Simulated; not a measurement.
## Single-point calculation, with input and output: CdTe

CdTe (P6₃mc, 4 atoms in the cell), computed with DFT, PBE, dispersion d4, plane waves, PAW, no spin polarisation.

The structure derives from a Materials Project entry. Figures and captions count atoms from 1; the log counts them from 0 in places.

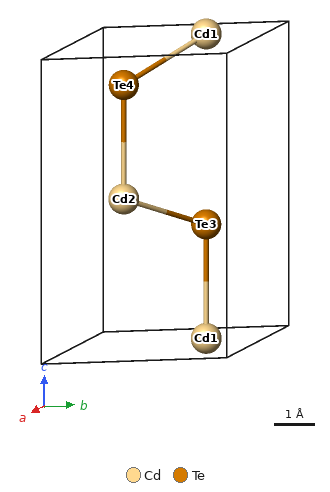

**Figure 1.** The input geometry (ball-and-stick view of the cell of the calculation, seen slightly off an axis; atoms are numbered from 1 in the order of the input). Near neighbours in the crystal (not all of them lie inside the picture): Cd has 4 Te at 2.92 to 2.93 Å; Te has 4 Cd at 2.92 to 2.93 Å.

The input:
```yaml
crystal:
  lattice:
    - [4.7672463621, 0.0, 0.0]
    - [-2.3836231811, 4.1285564556, 0.0]
    - [0.0, 0.0, 7.8183549945]
  atoms:
    - { symbol: Cd, position: [0.3333333333, 0.6666666667, 0.0002456702] }
    - { symbol: Cd, position: [0.6666666667, 0.3333333333, 0.5002456702] }
    - { symbol: Te, position: [0.3333333333, 0.6666666667, 0.3747543298] }
    - { symbol: Te, position: [0.6666666667, 0.3333333333, 0.8747543298] }
basis:
  ecutwfc: 420
kpoints:
  mp_grid: { grid: [9, 9, 4] }
hamiltonian:
  xc: pbe
  dispersion: d4
scf:
  occupations: { method: gaussian, width: 0.02 }
output:
  forces: true
  eigenvalues: true
  stress: true
```

Hardware: 1 thread of AMD EPYC (Zen 2), 12 GiB of memory available, shared host.

Run as:
```bash
dft run input.yaml --threads 1 --pin off --max-ram 2560MiB --backend cpu --events-out ev --progress --plain --runs-dir out
```

What the program printed:
```
Engine: dft, x86_64-unknown-linux-gnu
Pseudopotentials: kind: paw
Pseudopotential: Cd, paw, valence charge 20, recommended cutoff 420 eV (normal), Cd.paw
Pseudopotential: Te, paw, valence charge 16, recommended cutoff 420 eV (normal), Te.paw
Functional definition: PBE
  parameter kappa = 0.804
  parameter beta = 0.06672455060314922
  exchange = pbe_x(kappa = kappa, mu = beta*pi^2/3)
  correlation = pbe_c(beta = beta)
Crystal: 4 atoms, lattice volume = 153.880 Å³
Basis set: ecut = 420 eV, 3009 PW (Γ), exchange–correlation on 64×64×108 points (8 copies of the dense FFT grid, shifted against one another)
Bands: 44, of which v1, the nominal top of the filled ones, is band 36 counted from 1 (35 counted from 0)
Symmetry: 12 space group operations
Space group: P63mc (ITA 186), of the structure as read, at distance tolerance 5.4e-5 Å
k-points: 36 of 324 (time reversal used)
Non-local potential: Cd, projectors of the file, l = 0: 3, l = 1: 2, l = 2: 2, l = 3: 1
Non-local potential: Te, projectors of the file, l = 0: 2, l = 1: 2, l = 2: 2, l = 3: 2
PAW form: soft (Blöchl's): semilocal exchange-correlation on the pseudo side does not see the compensation charge
PAW one-centre angular grid: Cd, 590 points (default); XC on 64 Gauss nodes
PAW one-centre angular grid: Te, 590 points (default); XC on 64 Gauss nodes
Initial density: superposition of atomic densities (neutral atoms: chi_scale 0, normalization atom), corrected by the library's trained network
Initial wavefunctions: pseudopotential atomic-orbital guess
Functional: x = pbe(κ = 0.804, μ = 0.2195149727645171), c = pbe(β = 0.06672455060314922)
SCF iter   1: F=—  HF=-30471.849339 eV  |F-HF|=—  |Δ(HF+E_count)|=         —  Δρ=1.30e-3  dr2=6.69e-3  ethr=1.77e-3  ⟨swp⟩=7.6  Hψ=6452  notcnv=0
preconditioner: auto → Resta (q_TF=auto, 2.404 Å⁻¹)  ε∞=3.7  [insulator: Δε(μ)=0.410 eV  Ē_g=10.937 eV  σ=0.020 eV  W_gap=1.00  n_scr=34 (ndim 8)  ℏωp=18.0 eV  f_vac=0.221  D(μ)=0.00/eV (n_scr^D=0)  ε∞_Penn≈3.7]
SCF iter   2: F=—  HF=-30471.848599 eV  |F-HF|=—  |Δ(HF+E_count)|=   7.40e-4  Δρ=7.64e-4  dr2=2.07e-3  ethr=9.29e-6  ⟨swp⟩=2.1  Hψ=2721  notcnv=0  defer=97
SCF iter   3: F=—  HF=-30471.848462 eV  |F-HF|=—  |Δ(HF+E_count)|=   1.37e-4  Δρ=3.36e-4  dr2=1.38e-4  ethr=2.87e-6  ⟨swp⟩=2.0  Hψ=2326  notcnv=0  defer=61
automatic band count: iteration 3 solves 43 bands in place of 44: the levels show a gap, and the empty bands left out lie too high to hold charge; the band table lists the bands solved (type scf.n_extra_bands for more)
SCF iter   4: F=—  HF=-30471.848444 eV  |F-HF|=—  |Δ(HF+E_count)|=   1.83e-5  Δρ=9.43e-5  dr2=2.44e-5  ethr=1.92e-7  ⟨swp⟩=2.0  Hψ=2673  notcnv=0  defer=61
SCF iter   5: F=—  HF=-30471.848472 eV  |F-HF|=—  |Δ(HF+E_count)|=   2.86e-5  Δρ=4.26e-5  dr2=5.43e-6  ethr=3.39e-8  ⟨swp⟩=2.2  Hψ=2239  notcnv=0  defer=61
SCF iter   6: F=—  HF=-30471.848478 eV  |F-HF|=—  |Δ(HF+E_count)|=   5.64e-6  Δρ=1.15e-5  dr2=4.03e-7  ethr=7.54e-9  ⟨swp⟩=2.0  Hψ=2135  notcnv=0  defer=61
SCF iter   7: F=-30471.848479 eV  HF=-30471.848479 eV  |F-HF|=2.22e-8  |Δ(HF+E_count)|=   5.51e-7  Δρ=4.10e-6  dr2=3.51e-8  ethr=1.39e-10  ⟨swp⟩=9.6  Hψ=6708  notcnv=0
SCF 1 converged in 7 iterations: F = -30471.848479 eV  dr2 = 3.51e-8
  greatest PAW one-centre occupation: 1.000 electrons in one spin orbital (limit 2), on the Cd atom at site 1 (counted from 0), in its partial waves of l = 0
```

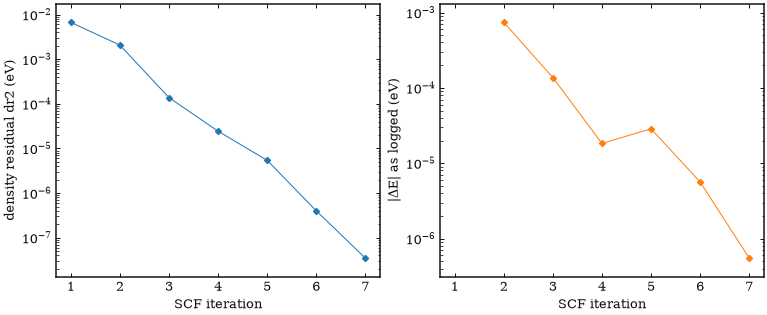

**Figure 2.** Convergence of the self-consistent field: density residual dr2 and size of the energy change against the SCF iteration. The residual falls at every step.

```
SCF converged after 7 iterations
Free energy (F): -30471.848479 eV
Harris-Foulkes:  -30471.848479 eV  (|F-HF|=2.22e-8)
Internal energy: -30471.848479 eV  (E = F + TS)
E sigma→0 (E₀):  -30471.848479 eV
Fermi energy:    6.080557 eV
--- Per-component energies (eV) ---
  E_band       = -1675.954801
  E_kinetic    = 1367.128115
  E_local      = -11387.667197  (includes V_loc(G=0)·N_el)
  E_nonlocal   = -553.382205
  E_hartree    = 5694.357720
  E_xc         = -599.661092
  E_vxc        = -648.229227  (∫ρ·V_xc dr)
  E_paw        = -17492.439983  (= ΣΔE_a)
  E_vpaw       = -1842.525534  (= ΣTr[D̂ρ^β])
  E_aug_tail   = -0.000342  (compensation charges beyond the density's cutoff)
  E_ewald      = -7498.946624
  E_disp       = -1.236871  (pairwise vdW)
  E_smearing   = -0.000000  (= −TS)
  E_closure    = 0.000000  (closes the sum)
  Σ components = -30471.848479   (vs F -30471.848479, Δ=0.00e0)
--- Forces (eV/Å), atoms counted from 1 ---
  atom   1  Cd    -0.00000000    -0.00000000    -0.00631814
  atom   2  Cd     0.00000000     0.00000000    -0.00631814
  atom   3  Te    -0.00000000    -0.00000000     0.00631552
  atom   4  Te     0.00000000     0.00000000     0.00631552
  max |Σ_I F_I| component: 5.24e-6 eV/Å
--- Stress (GPa, compression-positive) ---
       -3.281371       0.000000       0.000000
       -0.000000      -3.281371       0.000000
        0.000000      -0.000000      -3.301952
  P = ⅓ Tr σ = -3.2882 GPa (-32.882 kbar)
--- Band table (eV; the first three rows and the last of 36) ---
  k-point 0: bands = ["-96.0365", "-96.0365", "-57.0987", "-57.0987", "-57.0987", "-57.0987", "-57.0985", "-57.0984", "-29.9390", "-29.9389", "-29.9377", "-29.9377", "-29.9377", "-29.9377", "-29.9337", "-29.9337", "-29.9335", "-29.9335", "-4.7064", "-4.4130", "-2.0881", "-2.0846", "-2.0846", "-2.0522", "-2.0522", "-1.9209", "-1.9209", "-1.8988", "-1.8988", "-1.6469", "2.0655", "5.2307", "5.2307", "5.8034", "5.8598", "5.8598", "6.3007", "7.4100", "10.4688", "10.4688", "10.6648", "11.5131", "11.5131"]
  k-point 1: bands = ["-96.0365", "-96.0365", "-57.0987", "-57.0987", "-57.0987", "-57.0987", "-57.0984", "-57.0984", "-29.9390", "-29.9389", "-29.9377", "-29.9377", "-29.9377", "-29.9377", "-29.9337", "-29.9337", "-29.9335", "-29.9335", "-4.6619", "-4.4538", "-2.0806", "-2.0806", "-2.0577", "-2.0577", "-2.0518", "-1.9170", "-1.9170", "-1.9013", "-1.9013", "-1.7516", "2.4480", "4.6645", "5.3139", "5.3139", "5.7572", "5.7572", "7.2710", "7.5127", "10.4316", "10.5736", "10.5736", "11.2873", "11.2873"]
  k-point 2: bands = ["-96.0365", "-96.0365", "-57.0987", "-57.0987", "-57.0987", "-57.0987", "-57.0984", "-57.0984", "-29.9390", "-29.9390", "-29.9377", "-29.9377", "-29.9377", "-29.9377", "-29.9336", "-29.9336", "-29.9336", "-29.9336", "-4.5560", "-4.5560", "-2.0700", "-2.0700", "-2.0700", "-2.0700", "-1.9337", "-1.9337", "-1.9085", "-1.9085", "-1.9085", "-1.9085", "3.4104", "3.4104", "5.5260", "5.5260", "5.5260", "5.5260", "7.6800", "7.6800", "10.8772", "10.8772", "10.8772", "10.8772", "10.9069"]
  k-point 35: bands = ["-96.0365", "-96.0365", "-57.0988", "-57.0988", "-57.0987", "-57.0987", "-57.0984", "-57.0984", "-29.9388", "-29.9388", "-29.9377", "-29.9377", "-29.9377", "-29.9377", "-29.9335", "-29.9335", "-29.9335", "-29.9335", "-4.3418", "-4.3418", "-2.0163", "-2.0163", "-2.0140", "-2.0140", "-1.9193", "-1.9193", "-1.9177", "-1.9177", "-1.5402", "-1.5402", "2.1460", "2.1460", "3.8718", "3.8718", "4.9299", "4.9299", "8.6279", "8.6279", "10.9515", "10.9515", "11.2297", "11.2297", "12.9122"]
```

Results in brief:

```csv
quantity,value
outcome,converged
space group (tolerance 0.01 Å),P6₃mc (186)
electrons treated,72
free energy,−30471.8485 eV
Fermi energy,6.081 eV
gap on the k-point mesh,0.44 eV
pressure,−3.29 GPa
largest force (length of the vector),0.006 eV/Å
wall time,16 s
peak memory,0.51 GiB
```

Remarks:

Settings chosen away from the usual ones: hamiltonian.dispersion set to d4.
